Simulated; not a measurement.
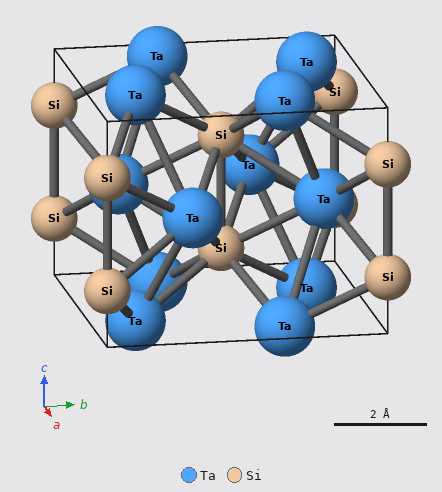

*The input geometry (ball-and-stick view of the cell 2 times as large as that of the calculation, set on its symmetry axes, seen slightly off an axis).*

Near neighbours in the crystal (not all of them lie inside the picture): Ta has 4 Si at 2.66 Å and 3 Ta at 2.89 to 2.97 Å; Si has 2 Si at 2.55 Å and 8 Ta at 2.66 Å.

**Single-point calculation, with input and output: Ta$_{2}$Si**

- system: Ta$_{2}$Si (I4/mcm, 6 atoms in the cell)
- method: DFT, revPBE, plane waves, PAW, no spin polarisation

The structure derives from a Materials Project entry.

Input file
```yaml
crystal:
  lattice:
    - [-3.1140920679, 3.1140920679, 2.5506169055]
    - [3.1140920679, -3.1140920679, 2.5506169055]
    - [3.1140920679, 3.1140920679, -2.5506169055]
  atoms:
    - { symbol: Ta, position: [0.6639163564, 0.8360836436, 0.5] }
    - { symbol: Ta, position: [0.8360836436, 0.3360836436, 0.1721672872] }
    - { symbol: Ta, position: [0.3360836436, 0.1639163564, 0.5] }
    - { symbol: Ta, position: [0.1639163564, 0.6639163564, 0.8278327128] }
    - { symbol: Si, position: [0.25, 0.25, 0.0] }
    - { symbol: Si, position: [0.75, 0.75, 0.0] }
basis:
  ecutwfc: 500
  ecutrho_ratio: 6
kpoints:
  mp_grid: { grid: [10, 10, 10] }
hamiltonian:
  xc: revpbe
scf:
  occupations: { method: gaussian, width: 0.1 }
output:
  forces: true
  eigenvalues: true
  stress: true
```

Machine: 1 thread of Intel Xeon @ 2.50GHz (Skylake/Cascade Lake), 64 GiB of memory available, shared host.

Launched with:
```bash
dft run input.yaml --threads 1 --pin off --max-ram 2560MiB --backend cpu --events-out ev --progress --plain --runs-dir out
```

What the program printed
```
Engine: dft, x86_64-unknown-linux-gnu
Pseudopotentials: kind: paw
Pseudopotential: Ta, paw, valence charge 13, recommended cutoff 420 eV (normal), Ta.paw
Pseudopotential: Si, paw, valence charge 4, recommended cutoff 420 eV (normal), Si.paw
Functional definition: revPBE
  parameter kappa = 1.245
  parameter beta = 0.06672455060314922
  exchange = pbe_x(kappa = kappa, mu = beta*pi^2/3)
  correlation = pbe_c(beta = beta)
Crystal: 6 atoms, lattice volume = 98.939 Å³
Basis set: ecut = 500 eV, 2533 PW (Γ), exchange–correlation on 96×96×96 points (8 copies of the dense FFT grid, shifted against one another)
Bands: 36, of which v1, the nominal top of the filled ones, is band 30 counted from 1 (29 counted from 0)
Symmetry: 16 space group operations
Space group: I4/mcm (ITA 140), of the structure as read, at distance tolerance 4.6e-5 Å
k-points: 102 of 1000
Non-local potential: Ta, projectors of the file, l = 0: 3, l = 1: 2, l = 2: 2, l = 3: 1
Non-local potential: Si, projectors of the file, l = 0: 2, l = 1: 2, l = 2: 2
PAW form: soft (Blöchl's): semilocal exchange-correlation on the pseudo side does not see the compensation charge
PAW frozen core: Ta, regenerated for the run's functional, and the local potential with it (the file was generated under x = pbe(κ = 0.804, μ = 0.2195149727645171), c = pbe(β = 0.06672455060314922))
PAW frozen core: Si, regenerated for the run's functional, and the local potential with it (the file was generated under x = pbe(κ = 0.804, μ = 0.2195149727645171), c = pbe(β = 0.06672455060314922))
PAW one-centre angular grid: Ta, 590 points (default); XC on 64 Gauss nodes
PAW one-centre angular grid: Si, 110 points (default); XC on 64 Gauss nodes
Initial density: superposition of atomic densities (neutral atoms: chi_scale 0, normalization atom), corrected by the library's trained network
Initial wavefunctions: pseudopotential atomic-orbital guess
Functional: x = revpbe(κ = 1.245, μ = 0.2195149727645171), c = pbe(β = 0.06672455060314922)
SCF iter   1: F=—  HF=-41044.130832 eV  |F-HF|=—  |Δ(HF+E_count)|=         —  Δρ=3.42e-3  dr2=8.01e-3  ethr=1.77e-3  ⟨swp⟩=5.7  Hψ=15555  notcnv=0
preconditioner: auto → Kerker (q_TF=auto, 2.510 Å⁻¹)  [metal: Δε(μ)=0.002 eV  Ē_g=5.361 eV  σ=0.100 eV  W_gap=0.01  n_scr=18 (ndim 8)  ℏωp=19.8 eV  f_vac=0.000  D(μ)=3.28/eV (n_scr^D=16)]
SCF iter   2: F=—  HF=-41044.130744 eV  |F-HF|=—  |Δ(HF+E_count)|=   8.85e-5  Δρ=2.16e-3  dr2=3.68e-3  ethr=1.34e-5  ⟨swp⟩=2.0  Hψ=5736  notcnv=0
SCF iter   3: F=—  HF=-41044.130602 eV  |F-HF|=—  |Δ(HF+E_count)|=   1.41e-4  Δρ=2.71e-4  dr2=1.14e-4  ethr=6.14e-6  ⟨swp⟩=2.1  Hψ=4974  notcnv=0
SCF iter   4: F=—  HF=-41044.130589 eV  |F-HF|=—  |Δ(HF+E_count)|=   1.35e-5  Δρ=1.31e-4  dr2=2.48e-5  ethr=1.90e-7  ⟨swp⟩=2.1  Hψ=4913  notcnv=0
SCF iter   5: F=—  HF=-41044.130586 eV  |F-HF|=—  |Δ(HF+E_count)|=   2.46e-6  Δρ=1.33e-5  dr2=1.59e-7  ethr=4.13e-8  ⟨swp⟩=2.0  Hψ=5014  notcnv=0
SCF iter   6: F=-41044.130586 eV  HF=-41044.130586 eV  |F-HF|=1.32e-8  |Δ(HF+E_count)|=   4.94e-9  Δρ=4.20e-6  dr2=2.12e-8  ethr=1.67e-10  ⟨swp⟩=9.0  Hψ=15408  notcnv=0
SCF 1 converged in 6 iterations: F = -41044.130586 eV  dr2 = 2.12e-8
  greatest PAW one-centre occupation: 0.999 electrons in one spin orbital (limit 2), on the Ta atom at site 3 (counted from 0), in its partial waves of l = 0
SCF converged after 6 iterations
Free energy (F): -41044.130586 eV
Harris-Foulkes:  -41044.130586 eV  (|F-HF|=1.32e-8)
Internal energy: -41044.114097 eV  (E = F + TS)
E sigma→0 (E₀):  -41044.122342 eV
Entropy (-TS):   -0.016490 eV (-2.748 meV/atom)
Fermi energy:    17.119550 eV
--- Per-component energies (eV) ---
  E_band       = -446.568466
  E_kinetic    = 1548.406246
  E_local      = -2545.472208  (includes V_loc(G=0)·N_el)
  E_nonlocal   = 103.421100
  E_hartree    = 907.573787
  E_xc         = -988.881811
  E_vxc        = -914.086640  (∫ρ·V_xc dr)
  E_paw        = -34650.802595  (= ΣΔE_a)
  E_vpaw       = -453.989188  (= ΣTr[D̂ρ^β])
  E_aug_tail   = 0.000010  (compensation charges beyond the density's cutoff)
  E_ewald      = -5418.243611
  E_core_change = -0.115015  (= ΣΔE_core)
  E_smearing   = -0.016490  (= −TS)
  E_closure    = -0.000000  (closes the sum)
  Σ components = -41044.130586   (vs F -41044.130586, Δ=0.00e0)
--- Forces (eV/Å), atoms counted from 1 ---
  atom   1  Ta     0.05536608    -0.05536608    -0.00000000
  atom   2  Ta     0.05536608     0.05536608     0.00000000
  atom   3  Ta    -0.05536608     0.05536608    -0.00000000
  atom   4  Ta    -0.05536608    -0.05536608     0.00000000
  atom   5  Si     0.00000000     0.00000000     0.00000000
  atom   6  Si     0.00000000     0.00000000     0.00000000
  max |Σ_I F_I| component: 2.78e-17 eV/Å
--- Stress (GPa, compression-positive) ---
       -0.987118       0.000000       0.000000
        0.000000      -0.987118       0.000000
       -0.000000      -0.000000      -0.588383
  P = ⅓ Tr σ = -0.8542 GPa (-8.542 kbar)
--- Band table (eV; the first three rows and the last of 102) ---
  k-point 0: bands = ["-50.7879", "-50.7553", "-50.7184", "-50.7184", "-17.4631", "-17.4631", "-17.4410", "-17.4107", "-17.4107", "-17.3791", "-17.3633", "-17.2794", "-17.1484", "-16.9340", "-16.9167", "-16.9167", "5.2142", "9.7494", "12.1877", "12.4212", "12.9003", "12.9003", "14.5956", "14.5956", "14.6693", "14.6693", "14.7124", "15.1300", "17.2944", "17.3369", "18.0349", "18.4260", "18.4260", "18.6465", "18.6465", "18.7313"]
  k-point 1: bands = ["-50.7867", "-50.7552", "-50.7196", "-50.7184", "-17.4804", "-17.4636", "-17.4228", "-17.4196", "-17.4109", "-17.3726", "-17.3533", "-17.2847", "-17.1367", "-16.9366", "-16.9291", "-16.9172", "5.2941", "9.8010", "11.9768", "11.9839", "13.1105", "13.2858", "14.4650", "14.5078", "14.6123", "14.6747", "14.7621", "15.1575", "17.0766", "17.3745", "17.9281", "18.0549", "18.2927", "18.7634", "19.0830", "19.1124"]
  k-point 2: bands = ["-50.7834", "-50.7549", "-50.7232", "-50.7184", "-17.4920", "-17.4615", "-17.4402", "-17.4114", "-17.4090", "-17.3593", "-17.3263", "-17.2980", "-17.1075", "-16.9622", "-16.9444", "-16.9188", "5.5192", "9.9457", "11.3408", "11.6599", "13.4313", "13.4774", "14.2613", "14.5135", "14.6621", "14.6816", "14.8787", "14.9555", "16.9160", "17.4693", "17.6473", "17.7289", "17.9450", "19.1460", "19.5555", "19.8560"]
  k-point 101: bands = ["-50.7500", "-50.7500", "-50.7407", "-50.7393", "-17.5960", "-17.5638", "-17.4299", "-17.3807", "-17.3807", "-17.3017", "-17.2470", "-17.1663", "-17.0364", "-17.0364", "-17.0020", "-17.0020", "7.1742", "10.0683", "10.8516", "10.8516", "11.3248", "13.5598", "13.5598", "13.8760", "14.9351", "15.7531", "16.1204", "16.1387", "16.1457", "16.1457", "16.9120", "17.4025", "17.8439", "17.8439", "19.7202", "20.4469"]
```

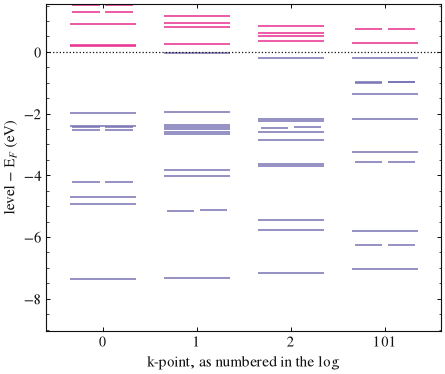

*Kohn–Sham levels near the Fermi level (dotted) at the few k-points that the log prints; levels within 0.02 eV of each other stand side by side.*

The system is metallic on the full mesh.

Key numbers

| quantity | value |
| --- | --- |
| outcome | converged |
| space group (tolerance 0.01 Å) | I4/mcm (140) |
| electrons treated | 60 |
| free energy | −41044.1306 eV |
| Fermi energy | 17.120 eV |
| gap on the k-point mesh | none (metallic) |
| pressure | −0.85 GPa |
| largest force (length of the vector) | 0.078 eV/Å |
| wall time | 24 s |
| peak memory | 0.7 GiB |

Notes

Settings chosen away from the usual ones: basis.ecutrho_ratio set to 6; hamiltonian.xc set to revpbe (from r2scan). Spin–orbit coupling is left out, which matters for Ta.
